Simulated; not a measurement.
# Quasiparticle gap of Te2Mo (layers cut from the bulk crystal)

How far does one-shot GW move the HSE06 gap of Te2Mo (layers cut from the bulk crystal)?

Program: the unnamed code. Level of theory: HSE06, then G0W0 on it, plane waves, PAW. Results are calculated unless marked as measured.

### Step 1. Starting point

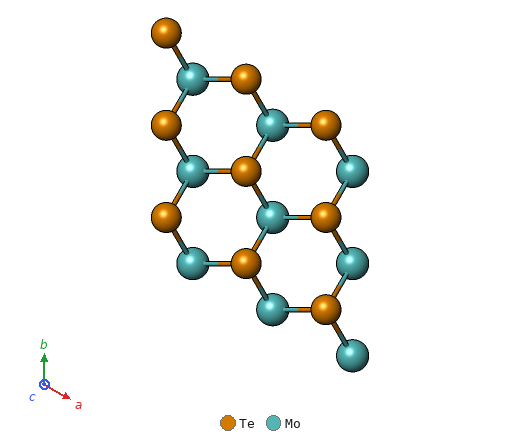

Start, viewed from above; tellurium orange, molybdenum teal. 3×3×1 cells are drawn.

The cell holds 3 atoms: 2 Te and 1 Mo. Its edges and angles: a = 3.444 Å, b = 3.444 Å, c = 30.500 Å, α = 90.0°, β = 90.0°, γ = 120.0°. It derives from Te2Mo. Vacuum lies along c.

As a file:

```cif
data_structure
_symmetry_space_group_name_H-M 'P 1'
_symmetry_Int_Tables_number 1
_cell_length_a 3.4442
_cell_length_b 3.4442
_cell_length_c 30.5000
_cell_angle_alpha 90.000
_cell_angle_beta 90.000
_cell_angle_gamma 120.000
_cell_volume 313.34
loop_
_atom_site_label
_atom_site_type_symbol
_atom_site_fract_x
_atom_site_fract_y
_atom_site_fract_z
_atom_site_occupancy
Te1 Te 0.33333 0.66667 0.44047 1
Mo2 Mo 0.66667 0.33333 0.50000 1
Te3 Te 0.33333 0.66667 0.55953 1
```

The structure was relaxed with PBEsol-D3(BJ). The runs that relaxed it are not among those shown. Spin-orbit coupling is left out unless a step names it. The default PAW set here is soft_2. Its files were made with PBE. The Coulomb interaction is cut off across the vacuum.

### Step 2. HSE06 levels on the mesh and at the corners of the zone

The screened hybrid is the usual rung above semilocal functionals: a quarter of exact exchange, cut off beyond a few ångström.

This step: DFT, HSE06, plane waves, PAW.

File input.yaml:

```yaml
crystal:
  lattice:
    - [3.4442427173, 0.0, 0.0]
    - [-1.7221213586, 2.98280169, 0.0]
    - [0.0, 0.0, 30.5]
  atoms:
    - { symbol: Te, position: [0.3333333333, 0.6666666667, 0.4404695171] }
    - { symbol: Mo, position: [0.6666666667, 0.3333333333, 0.5] }
    - { symbol: Te, position: [0.3333333333, 0.6666666667, 0.5595304829] }
  periodic: [true, true, false]
kpoints:
  mp_grid: { grid: [6, 6, 1] }
  band_path:
    path:
      - [0.0, 0.0, 0.0]
      - [0.5, 0.0, 0.0]
      - [0.3333333333, 0.3333333333, 0.0]
      - [0.1666666667, 0.1666666667, 0.0]
    npoints: 1
hamiltonian:
  xc: hse06
scf:
  occupations: { method: fixed }
  n_extra_bands: 5
output:
  eigenvalues: true
```

Launch:

```console
dft run input.yaml --threads 32 --pin off --max-ram 129024MiB --backend cuda --events-out ev --progress --plain --runs-dir out --devices 1 --max-vram 157GiB  # rebuilt from the run's record
```

Numbers of over 12 decimals in the logs are rounded to 6 here.

The log of the run:

```text
scf.n_extra_bands = 5 over 23 filled bands (N_el = 46.0): the run solves 28 bands
GPUs: using 1 of 1 available (devices: 1).
Engine: dft, aarch64-unknown-linux-gnu
Pseudopotentials: kind: paw
Pseudopotential: Te, paw, valence charge 16, recommended cutoff 420 eV (normal), Te.paw
Pseudopotential: Mo, paw, valence charge 14, recommended cutoff 420 eV (normal), Mo.paw
Functional definition: HSE06
  parameter a = 0.25
  parameter omega = 0.11/bohr
  exchange = pbe_x - a*pbe_x_sr(omega) + a*exact_x_sr(omega)
  correlation = pbe_c
davidson cushion auto → on  (no smearing: the cushion is to keep the highest requested band from converging to the state above it; pin scf.eigensolver.cushion to override)
device memory: the entry about to start is reckoned to put 6.2 GiB on a device that reports 182.5 GiB free (of which the cap on the GPU budget leaves the run 157.0 GiB)
GPU FFT provider: cuFFT
GPU libraries: cuBLAS 13.8.1, cuFFT 12.4.0, cuSOLVER 12.3.2
GPU matrix products: emulated (plane waves: as basis.precision tells), large ones in fixed point in workspaces of 1.00 GiB
Crystal: 3 atoms, lattice volume = 313.342 Å³
Basis set: ecut = 420 eV, 6089 PW (Γ)
Bands: 28, of which v1, the nominal top of the filled ones, is band 23 counted from 1 (22 counted from 0)
Symmetry: 12 space group operations
Space group: P-6m2 (ITA 187), of the structure as read, at distance tolerance 6.8e-5 Å
k-points: 7 of 36 (time reversal used)
Non-local potential: Te, projectors of the file, l = 0: 2, l = 1: 2, l = 2: 2, l = 3: 2
Non-local potential: Mo, projectors of the file, l = 0: 3, l = 1: 2, l = 2: 2, l = 3: 1
PAW form: soft (Blöchl's): semilocal exchange-correlation on the pseudo side does not see the compensation charge
PAW frozen core: Te, regenerated for the run's functional, and the local potential with it (the file was generated under x = pbe(κ = 0.804, μ = 0.219515), c = pbe(β = 0.066725))
PAW frozen core: Mo, regenerated for the run's functional, and the local potential with it (the file was generated under x = pbe(κ = 0.804, μ = 0.219515), c = pbe(β = 0.066725))
PAW one-centre angular grid: Te, 590 points (default); XC on 64 Gauss nodes
PAW one-centre angular grid: Mo, 590 points (default); XC on 64 Gauss nodes
Initial density: superposition of atomic densities (neutral atoms: chi_scale 0, normalization atom), corrected by the library's trained network
Initial wavefunctions: pseudopotential atomic-orbital guess
GPU buffer pool allocated for 124416 grid points (all kernels)
GPU transforms: local potential and band sums: pruned to the plane-wave sphere, on 24×24×216
Functional: x = pbe(κ = 0.804, μ = 0.219515), c = pbe(β = 0.066725), warm-up for x = pbe(κ = 0.804, μ = 0.219515) + 0.25 (exact − pbe) at short range (hse, ω = 0.207870 Å⁻¹), c = pbe(β = 0.066725); HSE06 as pw.x's `hse` composes it (authors' and Libxc's form: `xc: wpbeh`)
SCF iter   1: F=—  HF=-18916.632007 eV  |F-HF|=—  |Δ(HF+E_count)|=         —  Δρ=2.57e-3  dr2=9.33e-3  ethr=1.77e-3  ⟨swp⟩=11.7  Hψ=875  notcnv=0
preconditioner: auto → none  [insulator: Δε(μ)=1.291 eV  Ē_g=7.479 eV  n_scr=18 (ndim 8)  ℏωp=8.9 eV  f_vac=0.746]
SCF iter   2: F=—  HF=-18916.639443 eV  |F-HF|=—  |Δ(HF+E_count)|=   7.44e-3  Δρ=1.25e-3  dr2=4.49e-3  ethr=2.03e-5  ⟨swp⟩=6.0  Hψ=673  notcnv=0  defer=5
SCF iter   3: F=—  HF=-18916.646002 eV  |F-HF|=—  |Δ(HF+E_count)|=   6.56e-3  Δρ=1.94e-3  dr2=4.69e-2  ethr=9.77e-6  ⟨swp⟩=4.9  Hψ=579  notcnv=0  defer=1  recentre
iter 4 solved again at ethr=5.17e-7 eV; its pass at ethr=9.77e-6 eV (dr2=2.38e-4 eV) is discarded
SCF iter   4: F=—  HF=-18916.641212 eV  |F-HF|=—  |Δ(HF+E_count)|=   4.79e-3  Δρ=3.73e-4  dr2=2.44e-4  ethr=5.17e-7  ⟨swp⟩=3.6  Hψ=1000  notcnv=0  defer=2
SCF iter   5: F=-18916.641529 eV  HF=-18916.641517 eV  |F-HF|=1.26e-5  |Δ(HF+E_count)|=   3.05e-4  Δρ=7.39e-5  dr2=6.47e-6  ethr=5.17e-7  ⟨swp⟩=5.1  Hψ=520  notcnv=0  defer=4
SCF 1 stopped early in 5 iterations: F = -18916.641529 eV  dr2 = 6.47e-6
  greatest PAW one-centre occupation: 0.998 electrons in one spin orbital (limit 2), on the Mo atom at site 1 (counted from 0), in its partial waves of l = 0
device memory: the entry about to start is reckoned to put 6.7 GiB (of the 6.8 GiB reckoned in all, the device holds 0.1 GiB already) on a device that reports 182.4 GiB free (of which the cap on the GPU budget leaves the run 156.9 GiB)
GPU FFT provider: cuFFT
GPU libraries: cuBLAS 13.8.1, cuFFT 12.4.0, cuSOLVER 12.3.2
GPU matrix products: emulated (plane waves: as basis.precision tells), large ones in fixed point in workspaces of 1.00 GiB
Initial density: handed on by an earlier stage of this run
Initial wavefunctions: those handed on with the density
GPU buffer pool allocated for 124416 grid points (all kernels)
GPU transforms: local potential and band sums: pruned to the plane-wave sphere, on 24×24×216
Functional: x = pbe(κ = 0.804, μ = 0.219515) + 0.25 (exact − pbe) at short range (hse, ω = 0.207870 Å⁻¹), c = pbe(β = 0.066725); HSE06 as pw.x's `hse` composes it (authors' and Libxc's form: `xc: wpbeh`)
Exchange kernel: α = 0.2500, screened, ω = 0.2079 Å⁻¹, Wigner–Seitz truncation, v(0) = 1045.8726 eV·Å³, q-mesh 6×6×1, nearest image of the exchange supercell L = 20.67 Å, pair-density grid 18×18×135, without the augmentation charges, whose exchange is taken in its separable form by FFT convolution over the k-point mesh (sized by the pseudopotential files, 20×20×216 at the most), smooth part of the exact exchange by density-matrix convolution in up to 6.47 GiB of GPU memory as planned if the GPU has room (build and FFT work areas not counted)
Frozen-core exchange: fock
SCF iter   1: F=—  HF=-18927.561206 eV  |F-HF|=—  |Δ(HF+E_count)|=         —  Δρ=4.97e-3  dr2=1.75e-1  ethr=1.41e-7  ⟨swp⟩=12.6  Hψ=1192  notcnv=0
preconditioner: auto → none  [insulator: Δε(μ)=1.668 eV  Ē_g=8.626 eV  n_scr=18 (ndim 8)  ℏωp=8.9 eV  f_vac=0.744]
SCF iter   2: F=—  HF=-18927.659722 eV  |F-HF|=—  |Δ(HF+E_count)|=   9.85e-2  Δρ=8.84e-3  dr2=9.96e-1  ethr=1.41e-7  ⟨swp⟩=8.3  Hψ=1153  notcnv=0  recentre
SCF iter   3: F=—  HF=-18927.536441 eV  |F-HF|=—  |Δ(HF+E_count)|=   1.23e-1  Δρ=1.81e-3  dr2=1.68e-2  ethr=1.41e-7  ⟨swp⟩=8.0  Hψ=1124  notcnv=0  defer=1
SCF iter   4: F=—  HF=-18927.540367 eV  |F-HF|=—  |Δ(HF+E_count)|=   3.93e-3  Δρ=8.50e-4  dr2=3.09e-3  ethr=1.41e-7  ⟨swp⟩=5.6  Hψ=866  notcnv=0  defer=1
SCF iter   5: F=—  HF=-18927.539793 eV  |F-HF|=—  |Δ(HF+E_count)|=   5.73e-4  Δρ=2.75e-4  dr2=2.62e-4  ethr=1.41e-7  ⟨swp⟩=4.7  Hψ=644  notcnv=0
SCF iter   6: F=—  HF=-18927.540362 eV  |F-HF|=—  |Δ(HF+E_count)|=   5.68e-4  Δρ=2.83e-4  dr2=7.93e-4  ethr=1.41e-7  ⟨swp⟩=4.1  Hψ=617  notcnv=0
SCF iter   7: F=-18927.540256 eV  HF=-18927.540256 eV  |F-HF|=2.73e-7  |Δ(HF+E_count)|=   1.05e-4  Δρ=1.61e-5  dr2=1.05e-6  ethr=1.41e-7  ⟨swp⟩=4.0  Hψ=583  notcnv=0
SCF 2 stopped early in 7 iterations: F = -18927.540256 eV  dr2 = 1.05e-6
hybrid outer 1: dexx = +8.275e-3 eV, tail = 1.09e-4 eV
GPU FFT provider: cuFFT
GPU libraries: cuBLAS 13.8.1, cuFFT 12.4.0, cuSOLVER 12.3.2
GPU matrix products: emulated (plane waves: as basis.precision tells), large ones in fixed point in workspaces of 1.00 GiB
GPU buffer pool allocated for 124416 grid points (all kernels)
GPU transforms: local potential and band sums: pruned to the plane-wave sphere, on 24×24×216
Exchange kernel: α = 0.2500, screened, ω = 0.2079 Å⁻¹, Wigner–Seitz truncation, v(0) = 1045.8726 eV·Å³, q-mesh 6×6×1, nearest image of the exchange supercell L = 20.67 Å, pair-density grid 18×18×135, without the augmentation charges, whose exchange is taken in its separable form by FFT convolution over the k-point mesh (sized by the pseudopotential files, 20×20×216 at the most), smooth part of the exact exchange by density-matrix convolution in up to 6.47 GiB of GPU memory as planned if the GPU has room (build and FFT work areas not counted)
Frozen-core exchange: fock
SCF iter   1: F=—  HF=-18927.540370 eV  |F-HF|=—  |Δ(HF+E_count)|=         —  Δρ=2.14e-5  dr2=1.94e-6  ethr=1.18e-6  ⟨swp⟩=2.3  Hψ=436  notcnv=0
preconditioner: auto → none  [insulator: Δε(μ)=1.729 eV  Ē_g=8.578 eV  n_scr=18 (ndim 8)  ℏωp=8.9 eV  f_vac=0.745]
SCF iter   2: F=—  HF=-18927.540370 eV  |F-HF|=—  |Δ(HF+E_count)|=   2.55e-7  Δρ=1.07e-5  dr2=3.33e-7  ethr=3.98e-9  ⟨swp⟩=4.4  Hψ=692  notcnv=0  defer=1
iter 3 solved again at ethr=1.30e-11 eV; its pass at ethr=4.90e-10 eV (dr2=5.98e-9 eV) is discarded
SCF iter   3: F=-18927.540370 eV  HF=-18927.540370 eV  |F-HF|=3.61e-9  |Δ(HF+E_count)|=   6.01e-8  Δρ=1.72e-6  dr2=9.53e-8  ethr=1.30e-11  ⟨swp⟩=3.9  Hψ=1032  notcnv=0  defer=1
SCF 3 converged in 3 iterations: F = -18927.540370 eV  dr2 = 9.53e-8
hybrid outer 2: dexx = +5.624e-7 eV, tail = 2.05e-7 eV, Δε = 1.17e-3 eV (about 1.19e-4 eV left of the loop's levels)
device memory: the entry about to start is reckoned to put 1.1 GiB on a device that reports 182.4 GiB free (of which the cap on the GPU budget leaves the run 157.0 GiB)
NSCF: frozen V_eff on 4 k-points
hybrid SCF converged: 2 outer / 10 inner (+5 warm-up), last move |dexx| = 5.62e-7 eV, tail = 2.05e-7 eV
Stability not checked: this state was not tested for a lower state beside it, because the functional holds exact exchange (a hybrid, or Hartree-Fock), whose exchange loop this test does not read (fock_operator; see scf.lower_state_search)
Free energy (F): -18927.540371 eV
Frozen-core exchange: fock
Harris-Foulkes:  -18927.540371 eV  (|F-HF|=3.61e-9)
Internal energy: -18927.540371 eV  (E = F + TS)
E sigma→0 (E₀):  -18927.540371 eV
Fermi energy:    -5.139193 eV
--- Per-component energies (eV) ---
  E_band       = -1458.883905
  E_kinetic    = 804.685297
  E_local      = -110909.283752  (includes V_loc(G=0)·N_el)
  E_nonlocal   = -480.803463
  E_hartree    = 55282.706606
  E_xc         = -348.622786
  E_vxc        = -351.196885  (∫ρ·V_xc dr)
  E_exx        = -132.588757  (= α·E_x^exact, valence–valence)
  E_paw        = -12489.899160  (= ΣΔE_a)
  E_vpaw       = -822.530221  (= ΣTr[D̂ρ^β])
  E_aug_tail   = -0.000318  (compensation charges beyond the density's cutoff)
  E_ewald      = 49347.066624
  E_core_change = -0.800663  (= ΣΔE_core)
  E_smearing   = -0.000000  (= −TS)
  E_closure    = -0.000000  (closes the sum)
  Σ components = -18927.540371   (vs F -18927.540371, Δ=7.28e-12)
--- Band table (eV; the first three rows and the last of 7) ---
[... rows of the band table ...]
  the weakly bound empty levels are not read free of the cell's end (exact_exchange)
```

The job ended after 4.5 s (1 × NVIDIA GB200 with 32 threads of Arm Neoverse V2, shared host; peak memory 1.8 GiB).

Numbers from this step:

| Item | Value |
| --- | --- |
| gap | 1.729 eV |
| valence top at | K |
| conduction bottom at | k = (0.167, 0.167, 0.000) |
| least direct gap | 1.800 eV |
| cell height | 30.50 Å |
| thickness between outer atoms | 3.631 Å |
| ionisation potential (top face) | 5.139 eV |
| electron affinity (top face) | 3.410 eV |
| exact-exchange fraction | 0.25 |

The gap is indirect, with the least direct gap 0.07 eV higher.

[end of part 1 of 2]

[Paths, hosts, dates, memory and timing lines, banners, echoed tables and standing remarks are left out of the program output.]

[Logs are printed without paths, hosts, clocks, repeated set-up lines and the standing remarks that a program may print on its own settings, such as how far it seeks lower states.]

[Runs of the session that timed out or met a known fault of the program may be left out.]

[Cells called generated may have been cut or substituted from an entry of the Crystallography Open Database or the Materials Project.]

[Hosts, paths, dates, database ids (printed as entryN), source tags and the programs' standing remarks are cut or masked in the printed files.]
